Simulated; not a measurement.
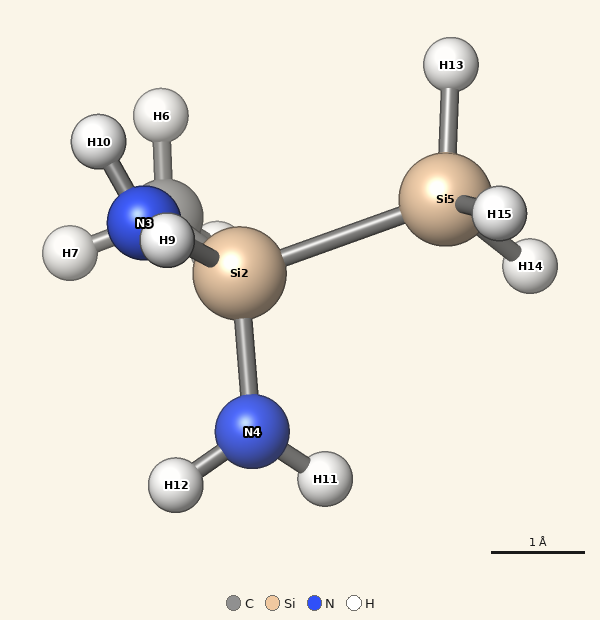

**Figure 1.** The starting structure (ball-and-stick view, seen at a tilt; atoms are numbered from 1 in the order of the input). Bond lengths as drawn: C–H 1.09 Å, C–Si 1.87 Å, H–N 1.01 Å, H–Si 1.49 Å, N–Si 1.72 Å and Si–Si 2.36 Å.

# Molecular dynamics, with input and output: CH10N2Si2 (part 1 of 3)

CH10N2Si2, computed with RKS r2SCAN-rvv10/def2-SVP.

The geometry comes from this level: PBE0-D4/def2-TZVP. Figures and captions count atoms from 1; the log counts them from 0 in places.

The input
```yaml
crystal:
  periodic: [false, false, false]
  atoms:
    - {symbol: C, position_ang: [-1.312258, -0.110278, 1.294536]}
    - {symbol: Si, position_ang: [0.135127, -0.281917, 0.120321]}
    - {symbol: N, position_ang: [1.534935, -0.313640, 1.122363]}
    - {symbol: N, position_ang: [0.200555, -1.713190, -0.826138]}
    - {symbol: Si, position_ang: [0.066715, 1.475346, -1.449997]}
    - {symbol: H, position_ang: [-1.267250, 0.829482, 1.852616]}
    - {symbol: H, position_ang: [-1.324069, -0.934889, 2.013311]}
    - {symbol: H, position_ang: [-2.257633, -0.124654, 0.746480]}
    - {symbol: H, position_ang: [2.450339, -0.373281, 0.705779]}
    - {symbol: H, position_ang: [1.556176, 0.220952, 1.975409]}
    - {symbol: H, position_ang: [-0.278793, -1.781065, -1.707957]}
    - {symbol: H, position_ang: [0.312236, -2.614265, -0.388333]}
    - {symbol: H, position_ang: [-0.186108, 2.780505, -0.772859]}
    - {symbol: H, position_ang: [-1.009534, 1.293214, -2.469771]}
    - {symbol: H, position_ang: [1.357662, 1.596881, -2.186558]}
basis:
  gaussian: {orbitals: def2-SVP}
hamiltonian: {xc: {name: r2SCAN}, dispersion: rvv10}
md: {timestep: 1 fs, n_steps: 30, ensemble: nvt_nose_hoover, temperature: 1500, initial_velocities: maxwell_boltzmann, seed: 514}
```

Hardware: 2 CPU threads, shared host.

Launched with:
```bash
dft run in.yaml --threads 2 --pin off --events-out ev --progress --plain --max-ram 32768MiB --backend cpu
```

Log
```
Functional definition: r2SCAN+rVV10
  name "r2SCAN+rVV10"
  cite "Furness, Kaplan, Ning, Perdew & Sun, J. Phys. Chem. Lett. 11, 8208 (2020) doi:10.1021/acs.jpclett.0c02405"
  cite "Furness, Kaplan, Ning, Perdew & Sun, J. Phys. Chem. Lett. 11, 9248 (2020) doi:10.1021/acs.jpclett.0c03077"
  cite "Vydrov & Van Voorhis, J. Chem. Phys. 133, 244103 (2010) doi:10.1063/1.3521275"
  cite "Sabatini, Gorni & de Gironcoli, Phys. Rev. B 87, 041108(R) (2013) doi:10.1103/PhysRevB.87.041108"
  cite "Ning et al., Phys. Rev. B 106, 075422 (2022) doi:10.1103/PhysRevB.106.075422"
  parent "r2scan"
  parameter k0 = 0.174
  parameter k1 = 0.065
  parameter a1 = 4.9479
  exchange = r2scan_x(k0 = k0, k1 = k1, a1 = a1)
  correlation = r2scan_c + rvv10(11.95, 0.0093)
1474 factors; their error is unknown
mean field evaluation 1: about -19907.0618 eV, gradient 8.6e1 eV
mean field evaluation 2: about -19880.0279 eV, gradient 1.3e2 eV
mean field evaluation 4: about -19922.6040 eV, gradient 8.7e0 eV
mean field evaluation 8: about -19922.7893 eV, gradient 2.6e-1 eV
mean field evaluation 16: about -19922.6903 eV, gradient 2.2e-4 eV
mean field -19922.69025097 eV, -732.1453626386 hartree, gradient 2.1e-5 eV, S^2 0.000000; 0 other end points of the search recorded, 0 dependent functions left out
the calculation of the forces begins
reference -19922.69026315 eV, -732.1453630862 hartree; 29, 29 occupied and 99, 99 virtual orbitals, 1474 factors
md step     0: t =     0.00 fs  T =  1500.0 K  F+E_penalty+E_count = -19922.69025097 eV  E_kin = 2.520570 eV  conserved = -19920.16968099 eV  (29 SCF iters)
these checks for a lower state are left out or cut short: starts, cluster_reference, orbital_swaps, neighbouring_geometries, increment
1474 factors; their error is unknown
mean field -19922.35060744 eV, -732.1328809691 hartree, gradient 9.9e-6 eV, S^2 0.000000; 0 other end points of the search recorded, 0 dependent functions left out
the calculation of the forces begins
reference -19922.35061962 eV, -732.1328814166 hartree; 29, 29 occupied and 99, 99 virtual orbitals, 1474 factors
md step     1: t =     1.00 fs  T =  1318.5 K  F+E_penalty+E_count = -19922.35060744 eV  E_kin = 2.215519 eV  conserved = -19920.13509465 eV  (30 SCF iters)
[... from here on the SCF iterations and repeated set-up lines of each step are left out, up to the last step ...]
md step     2: t =     2.00 fs  T =  1053.0 K  F+E_penalty+E_count = -19921.85809808 eV  E_kin = 1.769365 eV  conserved = -19920.08879432 eV  (30 SCF iters)
md step     3: t =     3.00 fs  T =  1011.6 K  F+E_penalty+E_count = -19921.82046616 eV  E_kin = 1.699863 eV  conserved = -19920.12081100 eV  (30 SCF iters)
md step     4: t =     4.00 fs  T =  1030.0 K  F+E_penalty+E_count = -19921.86628922 eV  E_kin = 1.730858 eV  conserved = -19920.13589376 eV  (30 SCF iters)
md step     5: t =     5.00 fs  T =   945.3 K  F+E_penalty+E_count = -19921.71558615 eV  E_kin = 1.588437 eV  conserved = -19920.12796466 eV  (30 SCF iters)
md step     6: t =     6.00 fs  T =   791.9 K  F+E_penalty+E_count = -19921.44845844 eV  E_kin = 1.330675 eV  conserved = -19920.11901659 eV  (29 SCF iters)
md step     7: t =     7.00 fs  T =   671.8 K  F+E_penalty+E_count = -19921.22866438 eV  E_kin = 1.128908 eV  conserved = -19920.10145790 eV  (29 SCF iters)
md step     8: t =     8.00 fs  T =   713.6 K  F+E_penalty+E_count = -19921.30290506 eV  E_kin = 1.199156 eV  conserved = -19920.10602196 eV  (29 SCF iters)
md step     9: t =     9.00 fs  T =   853.0 K  F+E_penalty+E_count = -19921.57601706 eV  E_kin = 1.433365 eV  conserved = -19920.14570972 eV  (29 SCF iters)
md step    10: t =    10.00 fs  T =   818.6 K  F+E_penalty+E_count = -19921.52091575 eV  E_kin = 1.375635 eV  conserved = -19920.14929853 eV  (29 SCF iters)
md step    11: t =    11.00 fs  T =   616.7 K  F+E_penalty+E_count = -19921.13715159 eV  E_kin = 1.036260 eV  conserved = -19920.10584356 eV  (31 SCF iters)
md step    12: t =    12.00 fs  T =   531.9 K  F+E_penalty+E_count = -19920.99757239 eV  E_kin = 0.893793 eV  conserved = -19920.10959266 eV  (31 SCF iters)
md step    13: t =    13.00 fs  T =   602.1 K  F+E_penalty+E_count = -19921.12317496 eV  E_kin = 1.011733 eV  conserved = -19920.11823063 eV  (31 SCF iters)
md step    14: t =    14.00 fs  T =   726.7 K  F+E_penalty+E_count = -19921.33802361 eV  E_kin = 1.221167 eV  conserved = -19920.12492426 eV  (31 SCF iters)
md step    15: t =    15.00 fs  T =   826.9 K  F+E_penalty+E_count = -19921.50979105 eV  E_kin = 1.389524 eV  conserved = -19920.12996560 eV  (31 SCF iters)
md step    16: t =    16.00 fs  T =   856.8 K  F+E_penalty+E_count = -19921.55331653 eV  E_kin = 1.439833 eV  conserved = -19920.12507983 eV  (30 SCF iters)
md step    17: t =    17.00 fs  T =   861.3 K  F+E_penalty+E_count = -19921.54594279 eV  E_kin = 1.447372 eV  conserved = -19920.11222940 eV  (31 SCF iters)
md step    18: t =    18.00 fs  T =   913.0 K  F+E_penalty+E_count = -19921.64342752 eV  E_kin = 1.534192 eV  conserved = -19920.12515539 eV  (30 SCF iters)
md step    19: t =    19.00 fs  T =   927.4 K  F+E_penalty+E_count = -19921.67859275 eV  E_kin = 1.558399 eV  conserved = -19920.13858290 eV  (30 SCF iters)
md step    20: t =    20.00 fs  T =   855.7 K  F+E_penalty+E_count = -19921.52635717 eV  E_kin = 1.437833 eV  conserved = -19920.10942615 eV  (30 SCF iters)
md step    21: t =    21.00 fs  T =   854.9 K  F+E_penalty+E_count = -19921.53410681 eV  E_kin = 1.436633 eV  conserved = -19920.12091402 eV  (31 SCF iters)
md step    22: t =    22.00 fs  T =   875.2 K  F+E_penalty+E_count = -19921.58135314 eV  E_kin = 1.470693 eV  conserved = -19920.13679735 eV  (31 SCF iters)
md step    23: t =    23.00 fs  T =   811.7 K  F+E_penalty+E_count = -19921.45097849 eV  E_kin = 1.363907 eV  conserved = -19920.11596156 eV  (29 SCF iters)
md step    24: t =    24.00 fs  T =   769.9 K  F+E_penalty+E_count = -19921.37661965 eV  E_kin = 1.293682 eV  conserved = -19920.11453651 eV  (30 SCF iters)
md step    25: t =    25.00 fs  T =   765.6 K  F+E_penalty+E_count = -19921.38290303 eV  E_kin = 1.286427 eV  conserved = -19920.13083604 eV  (31 SCF iters)
md step    26: t =    26.00 fs  T =   703.7 K  F+E_penalty+E_count = -19921.26965226 eV  E_kin = 1.182413 eV  conserved = -19920.12436757 eV  (30 SCF iters)
md step    27: t =    27.00 fs  T =   621.1 K  F+E_penalty+E_count = -19921.11869987 eV  E_kin = 1.043653 eV  conserved = -19920.11479437 eV  (30 SCF iters)
md step    28: t =    28.00 fs  T =   564.8 K  F+E_penalty+E_count = -19921.03910323 eV  E_kin = 0.949128 eV  conserved = -19920.13219079 eV  (29 SCF iters)
md step    29: t =    29.00 fs  T =   479.3 K  F+E_penalty+E_count = -19920.87363448 eV  E_kin = 0.805394 eV  conserved = -19920.11274160 eV  (29 SCF iters)
these checks for a lower state are left out or cut short: starts, cluster_reference, orbital_swaps, neighbouring_geometries, increment
1474 factors; their error is unknown
mean field -19920.89404626 eV, -732.0793533333 hartree, gradient 2.1e-5 eV, S^2 0.000000; 0 other end points of the search recorded, 0 dependent functions left out
the calculation of the forces begins
reference -19920.89405833 eV, -732.0793537768 hartree; 29, 29 occupied and 99, 99 virtual orbitals, 1474 factors
1474 factors; their error is unknown
mean field evaluation 256: about -19920.9639 eV, gradient 3.0e0 eV
mean field -19920.89404626 eV, -732.0793533333 hartree, gradient 2.1e-5 eV, S^2 0.000000; 1 other end points of the search recorded, 0 dependent functions left out
the calculation of the forces begins
reference -19920.89405833 eV, -732.0793537768 hartree; 29, 29 occupied and 99, 99 virtual orbitals, 1474 factors
md step    30: t =    30.00 fs  T =   500.1 K  F+E_penalty+E_count = -19920.89404626 eV  E_kin = 0.840379 eV  conserved = -19920.10043183 eV  (30 SCF iters)
```

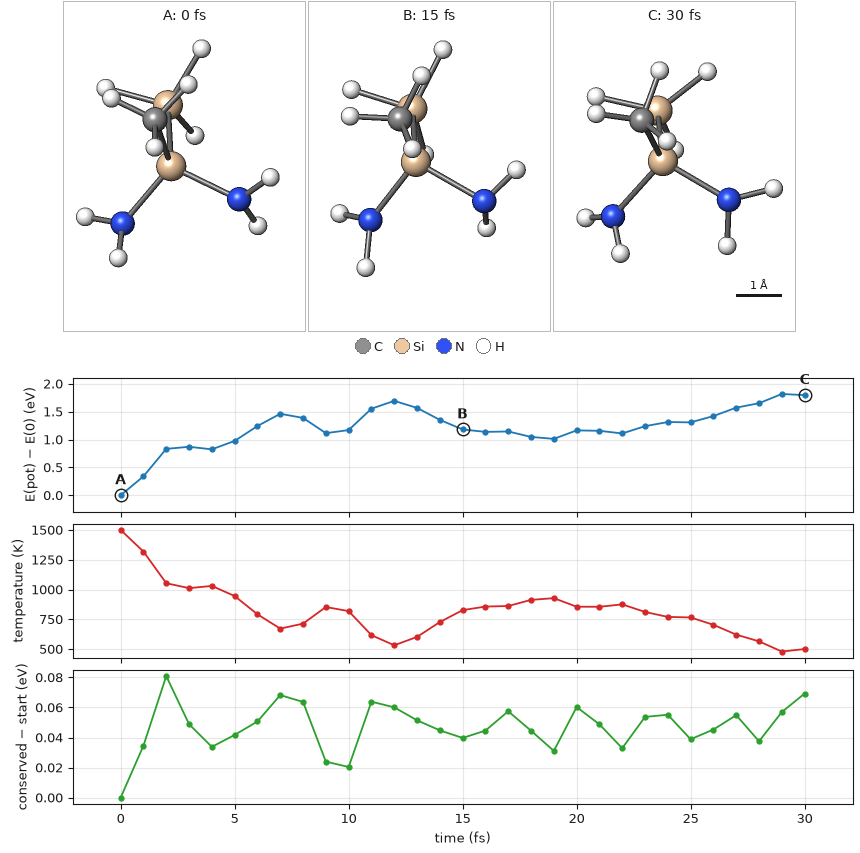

**Figure 2.** Frames of the molecular dynamics (ball-and-stick, seen at an oblique angle) above the curves, on which the letters mark them. The trajectory kept here has 31 frames over 30 fs. The temperature starts at 1500 K, ranges from 479 to 1500 K and averages 762 K over the second half. The potential energy ends 1.796 eV above its first value. The conserved quantity stays within 0.081 eV. After an unweighted best fit of the last frame on the first, the root-mean-square displacement is 0.49 Å.

```
Total energy: -19920.89405833 eV, -732.0793537768 hartree
Atom 0 at    -1.423191    -0.223694     1.380000 Å, force    -0.517643     3.099755    -0.655170 eV/Å
Atom 1 at     0.051390    -0.212317     0.245146 Å, force     0.201334    -0.438853    -2.876377 eV/Å
Atom 2 at     1.562797    -0.288583     1.064620 Å, force     2.698329    -1.347523     0.457205 eV/Å
Atom 3 at     0.225905    -1.500837    -1.007328 Å, force    -1.955650     4.118883     3.194576 eV/Å
Atom 4 at     0.112070     1.360677    -1.458177 Å, force     1.077573     0.613950     1.315874 eV/Å
Atom 5 at    -1.683259     0.946291     1.477680 Å, force     0.547242    -2.341492     0.257807 eV/Å
Atom 6 at    -1.047493    -0.610623     2.294275 Å, force     0.268573    -0.270151     1.600110 eV/Å
Atom 7 at    -2.379923    -0.695700     1.164496 Å, force    -0.096200    -0.362368    -0.541591 eV/Å
Atom 8 at     2.242841    -1.039679     0.709785 Å, force    -1.487979     1.406675     0.501257 eV/Å
Atom 9 at     2.179770     0.413696     1.520132 Å, force    -1.185388    -0.366608    -0.390523 eV/Å
Atom 10 at     0.093146    -1.555591    -1.950907 Å, force    -0.655107     0.237120    -3.057887 eV/Å
Atom 11 at     0.676211    -2.236039    -0.660488 Å, force     2.437431    -4.465788     1.582090 eV/Å
Atom 12 at     0.586989     2.737499    -1.178906 Å, force    -0.963081     0.809098     0.261385 eV/Å
Atom 13 at    -0.982285     1.052232    -2.321211 Å, force    -1.253692     0.272801    -0.962305 eV/Å
Atom 14 at     1.318854     1.188945    -2.234895 Å, force     0.884258    -0.965498    -0.686450 eV/Å
Dipole moment:     0.150474    -0.284773     0.278729 e Å
```

Trajectory as extended XYZ (Å, eV, eV/Å), 31 frames, from step=0 to step=30
```
15
Properties=species:S:1:pos:R:3:forces:R:3 step=0 time_fs=0.0 energy=-19922.69025 temperature=1500.0
C    -1.3123   -0.1103    1.2945    0.1343   0.0248  -0.1347
Si    0.1351   -0.2819    0.1203   -0.1352   0.2231  -0.0577
N     1.5349   -0.3136    1.1224   -0.0830  -0.1923   0.0845
N     0.2006   -1.7132   -0.8261    0.1524   0.0754  -0.1000
Si    0.0667    1.4753   -1.4500   -0.0230  -0.1038   0.0770
H    -1.2672    0.8295    1.8526   -0.0069   0.2701   0.1786
H    -1.3241   -0.9349    2.0133   -0.0038  -0.2385   0.2193
H    -2.2576   -0.1247    0.7465   -0.2900  -0.0026  -0.1399
H     2.4503   -0.3733    0.7058    0.3580  -0.0033  -0.1461
H     1.5562    0.2210    1.9754    0.0436   0.2062   0.3248
H    -0.2788   -1.7811   -1.7080   -0.1842  -0.0585  -0.3428
H     0.3122   -2.6143   -0.3883    0.0361  -0.3520   0.1649
H    -0.1861    2.7805   -0.7729   -0.0193   0.1355   0.0571
H    -1.0095    1.2932   -2.4698   -0.1036  -0.0016  -0.1086
H     1.3577    1.5969   -2.1866    0.1247   0.0175  -0.0763
15
Properties=species:S:1:pos:R:3:forces:R:3 step=1 time_fs=1.0 energy=-19922.35061 temperature=1318.5
C    -1.3102   -0.1051    1.3029   -0.3433  -2.4073  -0.7820
Si    0.1309   -0.2764    0.1162   -0.0798   0.1248   0.2703
N     1.5320   -0.3223    1.1247    1.7163   0.4462   0.1845
N     0.2039   -1.7079   -0.8258    0.3662   3.4149  -0.0223
Si    0.0709    1.4690   -1.4441   -0.2829  -0.3221  -0.9409
H    -1.3254    0.8042    1.8191    0.1344   1.8668   1.2370
H    -1.3127   -0.9674    2.0316   -0.0020   0.6725  -0.4384
H    -2.2623   -0.1408    0.7429    0.0401  -0.1291   0.0074
H     2.4779   -0.3862    0.6459   -1.5073   0.2089   0.9171
H     1.5653    0.2968    1.9616    0.1294  -0.6140  -0.8736
H    -0.2481   -1.7305   -1.6863   -0.9788  -0.1717  -1.9636
H     0.3287   -2.5648   -0.4454    0.5275  -3.5732   1.6240
H    -0.2297    2.7637   -0.7935    0.1354   0.3527   0.1560
H    -1.0587    1.3100   -2.4880    0.5300  -0.0105   0.3992
H     1.3896    1.5181   -2.2096   -0.3850   0.1411   0.2253
15
Properties=species:S:1:pos:R:3:forces:R:3 step=2 time_fs=2.0 energy=-19921.85810 temperature=1053.0
C    -1.3084   -0.1018    1.3107   -0.6059  -3.8411  -1.1942
Si    0.1266   -0.2709    0.1122   -0.0157   0.0503   0.6492
N     1.5302   -0.3307    1.1273    2.5535   1.0585   0.2276
N     0.2076   -1.7003   -0.8254    0.2239   4.8134   0.0290
Si    0.0749    1.4625   -1.4384   -0.4534  -0.4605  -1.7041
H    -1.3822    0.7968    1.7974    0.1248   2.7334   1.8096
H    -1.3014   -0.9934    2.0457   -0.0184   1.2891  -0.8177
H    -2.2665   -0.1582    0.7393    0.3278  -0.2306   0.1313
H     2.4911   -0.3970    0.5947   -2.3717   0.3348   1.5496
H     1.5757    0.3668    1.9395    0.1534  -1.3113  -1.5910
H    -0.2268   -1.6816   -1.6834   -1.2203  -0.1938  -2.5734
H     0.3502   -2.5496   -0.4870    0.8313  -4.9766   2.0528
H    -0.2721    2.7502   -0.8127    0.2797   0.4975   0.2197
H    -1.1028    1.3267   -2.5024    0.9890  -0.0605   0.7366
H     1.4179    1.4407   -2.2305   -0.7981   0.2973   0.4750
```

Cost: the run behind this (15 atoms in its input) took 3.4 min (wall time) on 2 threads of AMD EPYC 7R13. The machine was shared, and the program was a development build.
